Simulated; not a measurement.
# SrCa2EuNb4O12: geometry relaxation (part 1 of 4)

SrCa2EuNb4O12 (20 atoms in the cell), computed with DFT PBE+U, scalar-relativistic, plane waves, PAW, Ueff = 6 eV on Eu f, spin-polarised.

The structure derives from an entry of the Crystallography Open Database. It belongs to a series of runs on one base structure; here: 1 Eu, 2 Ca, 1 Sr on the 4 sites of Eu, cell and atoms relaxed. Figures and captions count atoms from 1; the log counts them from 0 in places.

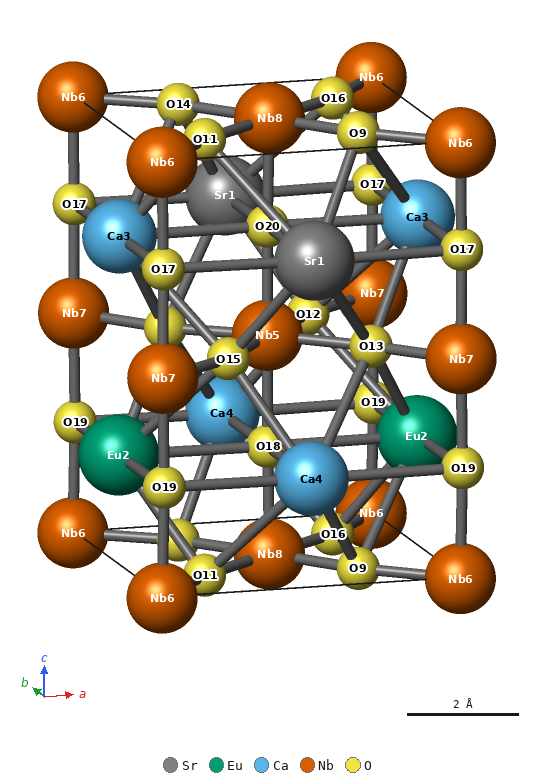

Figure 1. The starting structure (ball-and-stick view of the cell of the calculation, seen slightly off an axis; atoms are numbered from 1 in the order of the input). An atom can appear more than once, as a periodic image.

### Input
```yaml
crystal:
  lattice:
    - [0.0, 5.6559279371, 0.0]
    - [5.6559279371, 0.0, 0.0]
    - [0.0, 0.0, -8.1151265482]
  atoms:
    - { symbol: Sr, position: [0.5046799756, -0.0066436593, 0.7493948526] }
    - { symbol: Eu, position: [-0.0004892807, 0.4989298639, 0.2501744207], spin: 7.0 }
    - { symbol: Ca, position: [0.0018558975, 0.4997913103, 0.7521375345] }
    - { symbol: Ca, position: [0.4959524763, -0.0016450044, 0.2487836928] }
    - { symbol: Nb, position: [0.4983158891, 0.5016880749, 0.5023970524] }
    - { symbol: Nb, position: [-0.003743392, 0.0022139539, -0.0033541407] }
    - { symbol: Nb, position: [-0.0039886803, -0.0062390581, 0.5023015935] }
    - { symbol: Nb, position: [0.5049040357, 0.5000321184, 1.0007030654] }
    - { symbol: O, position: [0.7189908372, 0.2189612152, -0.0001704449] }
    - { symbol: O, position: [0.2230475553, 0.7241998724, 0.4987792259] }
    - { symbol: O, position: [0.2216720344, 0.2803863905, -0.002711948] }
    - { symbol: O, position: [0.7202680498, 0.7873964259, 0.4994495214] }
    - { symbol: O, position: [0.7796240443, 0.2789053274, 0.4980903118] }
    - { symbol: O, position: [0.2828449176, 0.7803938625, 1.0002376761] }
    - { symbol: O, position: [0.2829395693, 0.2183534123, 0.5009429981] }
    - { symbol: O, position: [0.782177054, 0.718157014, 0.0014172392] }
    - { symbol: O, position: [0.0011303392, 0.0040867257, 0.751253371] }
    - { symbol: O, position: [0.499239394, 0.500270892, 0.2478995741] }
    - { symbol: O, position: [0.001525193, -0.0048016785, 0.2518108494] }
    - { symbol: O, position: [0.4990414203, 0.5047935637, 0.7524377265] }
basis:
  ecutwfc: 420
kpoints:
  mp_grid: { grid: [4, 4, 4] }
hamiltonian:
  xc: pbe
  hubbard: { sites: [{ species: Eu, l: f, u_eff: 6.0 }] }
scf:
  occupations: { method: gaussian, width: 0.05 }
  lower_state_search: "off"
output:
  forces: true
  stress: true
  eigenvalues: true
  populations: true
  hubbard: { sites: [{ species: Eu, l: f }] }
  write_density: true
  write_potential: true
  elf: true
  volumetric_format: npy
magnetization:
  spin_polarized: true
relax:
  adjacent_minimum: "off"
  f_tol: 0.03
  max_steps: 45
  cell: { stress_tol: 0.2 }
```

Run on 8 threads of Arm Neoverse N1, 24 GiB of memory available, shared host.

Launch command:
```bash
dft run input.yaml --threads 8 --pin off --max-ram 14336MiB --backend cpu --events-out ev --progress --plain --runs-dir out
```

### Log
```
Sr: projections on atomic orbitals take those of the free atom [Ar 3d10] 4s2 4p6 5s2, of charge +0.00 (hamiltonian.pseudopotentials.projection_atoms); the dataset's partial waves leave at most 2.8e-6 of an orbital's norm unspanned inside its sphere
Eu: projections on atomic orbitals take those of the free atom [Kr 4d10] 4f7 5s2 5p6 5d0 6s2, of charge +0.00 (hamiltonian.pseudopotentials.projection_atoms); the dataset's partial waves leave at most 1.0e-3 of an orbital's norm unspanned inside its sphere
Ca: projections on atomic orbitals take those of the free atom [Ne] 3s2 3p6 4s2, of charge +0.00 (hamiltonian.pseudopotentials.projection_atoms); the dataset's partial waves leave at most 2.9e-7 of an orbital's norm unspanned inside its sphere
Nb: projections on atomic orbitals take those of the free atom [Ar 3d10] 4s2 4p6 4d4 5s1, of charge +0.00 (hamiltonian.pseudopotentials.projection_atoms); the dataset's partial waves leave at most 4.9e-6 of an orbital's norm unspanned inside its sphere
O: projections on atomic orbitals take those of the free atom [He] 2s2 2p4, of charge +0.00 (hamiltonian.pseudopotentials.projection_atoms); the dataset's partial waves leave at most 1.9e-8 of an orbital's norm unspanned inside its sphere
Engine: dft, aarch64-unknown-linux-gnu
Pseudopotentials: kind: paw
Pseudopotential: Sr, paw, valence charge 10, recommended cutoff 420 eV (normal), Sr.paw
Pseudopotential: Eu, paw, valence charge 17, recommended cutoff 420 eV (normal), Eu.paw
Pseudopotential: Ca, paw, valence charge 10, recommended cutoff 420 eV (normal), Ca.paw
Pseudopotential: Nb, paw, valence charge 13, recommended cutoff 420 eV (normal), Nb.paw
Pseudopotential: O, paw, valence charge 6, recommended cutoff 420 eV (normal), O.paw
Functional definition: PBE
  parameter kappa = 0.804
  parameter beta = 0.06672455060314922
  exchange = pbe_x(kappa = kappa, mu = beta*pi^2/3)
  correlation = pbe_c(beta = beta)
Crystal: 20 atoms, lattice volume = 259.599 Å³
Basis set: ecut = 420 eV, 5055 PW (Γ), exchange–correlation on 80×80×120 points (8 copies of the dense FFT grid, shifted against one another)
Bands: 109, of which v1, the nominal top of the filled ones, is band 86 counted from 1 (85 counted from 0)
Symmetry: 1 space group operations
Space group: P1 (ITA 1), of the structure as read, at distance tolerance 6.4e-5 Å
Magnetic group: BNS 1.1 (UNI 1), of the structure as read, at distance tolerance 6.4e-5 Å
k-points: 36 of 64 (time reversal used)
Non-local potential: Sr, projectors of the file, l = 0: 3, l = 1: 2, l = 2: 2
Non-local potential: Eu, projectors of the file, l = 0: 3, l = 1: 2, l = 2: 2, l = 3: 3
Non-local potential: Ca, projectors of the file, l = 0: 3, l = 1: 2, l = 2: 2
Non-local potential: Nb, projectors of the file, l = 0: 3, l = 1: 2, l = 2: 2, l = 3: 1
Non-local potential: O, projectors of the file, l = 0: 2, l = 1: 2, l = 2: 1
PAW form: soft (Blöchl's): semilocal exchange-correlation on the pseudo side does not see the compensation charge
PAW one-centre angular grid: Sr, 110 points (default); XC on 64 Gauss nodes
PAW one-centre angular grid: Eu, 590 points (default); XC on 64 Gauss nodes
PAW one-centre angular grid: Ca, 110 points (default); XC on 64 Gauss nodes
PAW one-centre angular grid: Nb, 590 points (default); XC on 64 Gauss nodes
PAW one-centre angular grid: O, 110 points (default); XC on 64 Gauss nodes
Initial density: superposition of atomic densities (chi_scale 0.1, normalization cell, long waves kept (reshape's long-wave potential 0.44 eV rms))
Starting moments: Σ|m| = 7 μB on 1 of 20 sites
Initial wavefunctions: pseudopotential atomic-orbital guess
Functional: x = pbe(κ = 0.804, μ = 0.2195149727645171), c = pbe(β = 0.06672455060314922)
SCF iter   1: F=—  HF=-40991.646049 eV  |F-HF|=—  |Δ(HF+E_count)|=         —  Δρ=1.31e-1 (↑1.31e-1 ↓1.09e-1)  dr2=6.62e1  dr2_m=2.87e1  M=7.038 μB ∫|m|=7.243 μB  β_m=1.00  ethr=3.10e-3  ⟨swp⟩=12.8  Hψ=47819  notcnv=0  defer=27
preconditioner: auto → Kerker (q_TF=auto, 2.545 Å⁻¹)  [metal: Δε(μ)=0.004 eV  Ē_g=11.292 eV  σ=0.050 eV  W_gap=0.05  n_scr=66 (ndim 8)  ℏωp=25.1 eV  f_vac=0.000  D(μ)=9.45/eV (n_scr^D=66)]
spin=Collinear: Kerker preconditioning applied to the charge; magnetization (m = ρ↑ − ρ↓) channel mixes plain (no charge-response kernel on spin).
SCF iter   2: F=—  HF=-40981.153193 eV  |F-HF|=—  |Δ(HF+E_count)|=    1.05e1  Δρ=2.79e-2 (↑2.79e-2 ↓2.22e-2)  dr2=8.49e0  dr2_m=4.38e-1  M=7.008 μB ∫|m|=7.138 μB  β_m=1.00  ethr=3.10e-3  ⟨swp⟩=3.3  Hψ=18859  notcnv=0  defer=1026
SCF iter   3: F=—  HF=-40983.652418 eV  |F-HF|=—  |Δ(HF+E_count)|=    2.50e0  Δρ=1.62e-2 (↑1.62e-2 ↓1.49e-2)  dr2=5.33e0  dr2_m=2.37e-2  M=6.993 μB ∫|m|=7.115 μB  β_m=1.00  ethr=3.10e-3  ⟨swp⟩=3.0  Hψ=11372  notcnv=0  defer=1044
SCF iter   4: F=—  HF=-40985.127275 eV  |F-HF|=—  |Δ(HF+E_count)|=    1.47e0  Δρ=7.57e-3 (↑7.57e-3 ↓5.84e-3)  dr2=1.47e0  dr2_m=2.29e-2  M=6.966 μB ∫|m|=7.087 μB  β_m=0.30  ethr=3.10e-3  ⟨swp⟩=3.1  Hψ=16502  notcnv=0  defer=1025
SCF iter   5: F=—  HF=-40986.827239 eV  |F-HF|=—  |Δ(HF+E_count)|=    1.70e0  Δρ=5.39e-3 (↑4.49e-3 ↓5.39e-3)  dr2=6.36e-1  dr2_m=4.51e-3  M=6.985 μB ∫|m|=7.102 μB  β_m=1.00  ethr=8.57e-4  ⟨swp⟩=2.8  Hψ=11570  notcnv=0  defer=1018
SCF iter   6: F=—  HF=-40987.530687 eV  |F-HF|=—  |Δ(HF+E_count)|=   7.03e-1  Δρ=4.21e-3 (↑3.96e-3 ↓4.21e-3)  dr2=3.11e-1  dr2_m=9.68e-4  M=6.979 μB ∫|m|=7.103 μB  β_m=1.00  ethr=3.72e-4  ⟨swp⟩=2.9  Hψ=14498  notcnv=0  defer=995
SCF iter   7: F=—  HF=-40987.893977 eV  |F-HF|=—  |Δ(HF+E_count)|=   3.63e-1  Δρ=2.82e-3 (↑2.82e-3 ↓1.93e-3)  dr2=5.41e-2  dr2_m=3.57e-3  M=6.978 μB ∫|m|=7.107 μB  β_m=0.30  ethr=1.82e-4  ⟨swp⟩=3.8  Hψ=14410  notcnv=0  defer=995
SCF iter   8: F=—  HF=-40988.051670 eV  |F-HF|=—  |Δ(HF+E_count)|=   1.58e-1  Δρ=1.53e-3 (↑1.53e-3 ↓1.46e-3)  dr2=2.12e-2  dr2_m=1.07e-3  M=6.983 μB ∫|m|=7.109 μB  β_m=1.00  ethr=3.17e-5  ⟨swp⟩=2.0  Hψ=10598  notcnv=0  defer=1000
SCF iter   9: F=—  HF=-40988.137444 eV  |F-HF|=—  |Δ(HF+E_count)|=   8.58e-2  Δρ=7.10e-4 (↑7.10e-4 ↓6.51e-4)  dr2=6.38e-3  dr2_m=5.36e-5  M=6.986 μB ∫|m|=7.112 μB  β_m=1.00  ethr=1.24e-5  ⟨swp⟩=2.1  Hψ=13960  notcnv=0  defer=999
SCF iter  10: F=—  HF=-40988.174929 eV  |F-HF|=—  |Δ(HF+E_count)|=   3.75e-2  Δρ=4.06e-4 (↑3.86e-4 ↓4.06e-4)  dr2=1.96e-3  dr2_m=1.41e-5  M=6.986 μB ∫|m|=7.112 μB  β_m=1.00  ethr=3.73e-6  ⟨swp⟩=2.0  Hψ=12573  notcnv=0  defer=999
SCF iter  11: F=—  HF=-40988.192623 eV  |F-HF|=—  |Δ(HF+E_count)|=   1.77e-2  Δρ=2.65e-4 (↑2.65e-4 ↓1.70e-4)  dr2=5.17e-4  dr2_m=4.82e-5  M=6.985 μB ∫|m|=7.111 μB  β_m=0.30  ethr=1.15e-6  ⟨swp⟩=2.0  Hψ=12607  notcnv=0  defer=999
Mixer restart at iter 11: flushing history
spin-set hold released at iteration 11 (settled: charge residual and site-moment steps within their bounds): the magnetisation degrees of freedom join the quasi-Newton model from the next iteration; the mixer history was flushed
SCF iter  12: F=—  HF=-40988.201051 eV  |F-HF|=—  |Δ(HF+E_count)|=   8.43e-3  Δρ=1.66e-4 (↑1.60e-4 ↓1.66e-4)  dr2=4.04e-4  dr2_m=2.79e-5  M=6.986 μB ∫|m|=7.111 μB  β_m=0.65  ethr=3.03e-7  ⟨swp⟩=2.0  Hψ=11264  notcnv=0  defer=999
SCF iter  13: F=—  HF=-40988.209798 eV  |F-HF|=—  |Δ(HF+E_count)|=   8.75e-3  Δρ=3.33e-4 (↑3.33e-4 ↓8.54e-5)  dr2=2.38e-4  dr2_m=9.11e-5  M=6.985 μB ∫|m|=7.110 μB  β_m=0.55  ethr=2.36e-7  ⟨swp⟩=2.5  Hψ=12799  notcnv=0  defer=999
SCF iter  14: F=—  HF=-40988.209684 eV  |F-HF|=—  |Δ(HF+E_count)|=   1.14e-4  Δρ=8.58e-5 (↑8.58e-5 ↓6.78e-5)  dr2=1.04e-4  dr2_m=9.97e-6  M=6.986 μB ∫|m|=7.110 μB  β_m=0.77  ethr=1.39e-7  ⟨swp⟩=2.0  Hψ=11157  notcnv=0  defer=999
SCF iter  15: F=—  HF=-40988.209681 eV  |F-HF|=—  |Δ(HF+E_count)|=   3.35e-6  Δρ=2.30e-5 (↑2.30e-5 ↓2.19e-5)  dr2=3.49e-5  dr2_m=2.06e-8  M=6.986 μB ∫|m|=7.110 μB  β_m=0.89  ethr=6.11e-8  ⟨swp⟩=2.0  Hψ=10960  notcnv=0  defer=999
SCF iter  16: F=—  HF=-40988.209340 eV  |F-HF|=—  |Δ(HF+E_count)|=   3.41e-4  Δρ=1.68e-5 (↑1.68e-5 ↓1.46e-5)  dr2=1.01e-5  dr2_m=1.21e-7  M=6.986 μB ∫|m|=7.110 μB  β_m=0.94  ethr=2.04e-8  ⟨swp⟩=2.3  Hψ=10165  notcnv=0  defer=1001
SCF iter  17: F=—  HF=-40988.209339 eV  |F-HF|=—  |Δ(HF+E_count)|=   8.53e-7  Δρ=1.96e-5 (↑1.96e-5 ↓1.93e-5)  dr2=1.01e-5  dr2_m=1.91e-8  M=6.985 μB ∫|m|=7.110 μB  β_m=0.78  ethr=5.93e-9  ⟨swp⟩=2.0  Hψ=9854  notcnv=0  defer=1001
SCF iter  18: F=—  HF=-40988.209338 eV  |F-HF|=—  |Δ(HF+E_count)|=   1.15e-6  Δρ=3.70e-6 (↑3.44e-6 ↓3.70e-6)  dr2=4.36e-7  dr2_m=4.26e-9  M=6.985 μB ∫|m|=7.110 μB  β_m=0.84  ethr=5.88e-9  ⟨swp⟩=2.0  Hψ=9481  notcnv=0  defer=1001
SCF iter  19: F=—  HF=-40988.209338 eV  |F-HF|=—  |Δ(HF+E_count)|=   2.47e-8  Δρ=2.52e-6 (↑2.52e-6 ↓2.52e-6)  dr2=2.43e-7  dr2_m=6.01e-10  M=6.985 μB ∫|m|=7.110 μB  β_m=0.89  ethr=2.55e-10  ⟨swp⟩=2.0  Hψ=9647  notcnv=0  defer=1001
iter 20 did not close the SCF: its close was put off until two iterations running show no level that it waits for move by more than its bar (scf_convergence_deferred on its scf_iter line)
SCF iter  20: F=-40988.209338 eV  HF=-40988.209338 eV  |F-HF|=7.28e-8  |Δ(HF+E_count)|=   2.36e-8  Δρ=1.58e-6 (↑1.56e-6 ↓1.58e-6)  dr2=8.25e-8  dr2_m=1.66e-10  M=6.985 μB ∫|m|=7.110 μB  β_m=0.84  ethr=5.85e-11  ⟨swp⟩=22.8  Hψ=74910  notcnv=0
iter 21 did not close the SCF: its close was put off until two iterations running show no level that it waits for move by more than its bar (scf_convergence_deferred on its scf_iter line)
SCF iter  21: F=-40988.209338 eV  HF=-40988.209338 eV  |F-HF|=2.28e-8  |Δ(HF+E_count)|=   1.12e-8  Δρ=1.02e-6 (↑9.77e-7 ↓1.02e-6)  dr2=2.58e-8  dr2_m=1.17e-10  M=6.985 μB ∫|m|=7.110 μB  β_m=0.75  ethr=4.82e-11  ⟨swp⟩=6.9  Hψ=47626  notcnv=0
SCF iter  22: F=-40988.209338 eV  HF=-40988.209338 eV  |F-HF|=1.95e-9  |Δ(HF+E_count)|=   4.08e-9  Δρ=2.95e-7 (↑2.79e-7 ↓2.95e-7)  dr2=3.14e-9  dr2_m=9.52e-12  M=6.985 μB ∫|m|=7.110 μB  ethr=1.51e-11  ⟨swp⟩=6.6  Hψ=45936  notcnv=0
SCF 1 converged in 22 iterations: F = -40988.209338 eV  dr2 = 3.14e-9
  greatest PAW one-centre occupation: 1.000 electrons in one spin orbital (limit 2), on the Eu atom at site 1 (counted from 0), in its partial waves of l = 0
relax step   1: F+E_penalty+E_count = -40988.20933815 eV  Δ(F+E_penalty+E_count) = +0.000e0 eV  max|allowed force component| = 1.254e0 eV/Å  Δτ_max = 0.0000 Å  P = +2.197 GPa  Ω = 259.599 Å³  (22 SCF iters, accepted)
Crystal: 20 atoms, lattice volume = 262.443 Å³
Basis set: ecut = 420 eV, 5175 PW (Γ), exchange–correlation on 80×80×120 points (8 copies of the dense FFT grid, shifted against one another)
Initial density: handed on by an earlier stage of this run
Starting moments: Σ|m| = 7 μB on 1 of 20 sites; this step starts from the density that it was given
Initial wavefunctions: those handed on with the density
iter 1 solved again at ethr=2.64e-4 eV; its pass at ethr=3.10e-3 eV (dr2=4.52e-1 eV) is discarded
```

The PBE+U cell relaxation behind this (20 atoms in its input) needed 20 min on 8 threads of Arm Neoverse N1. The machine was shared, and the program was a development build.
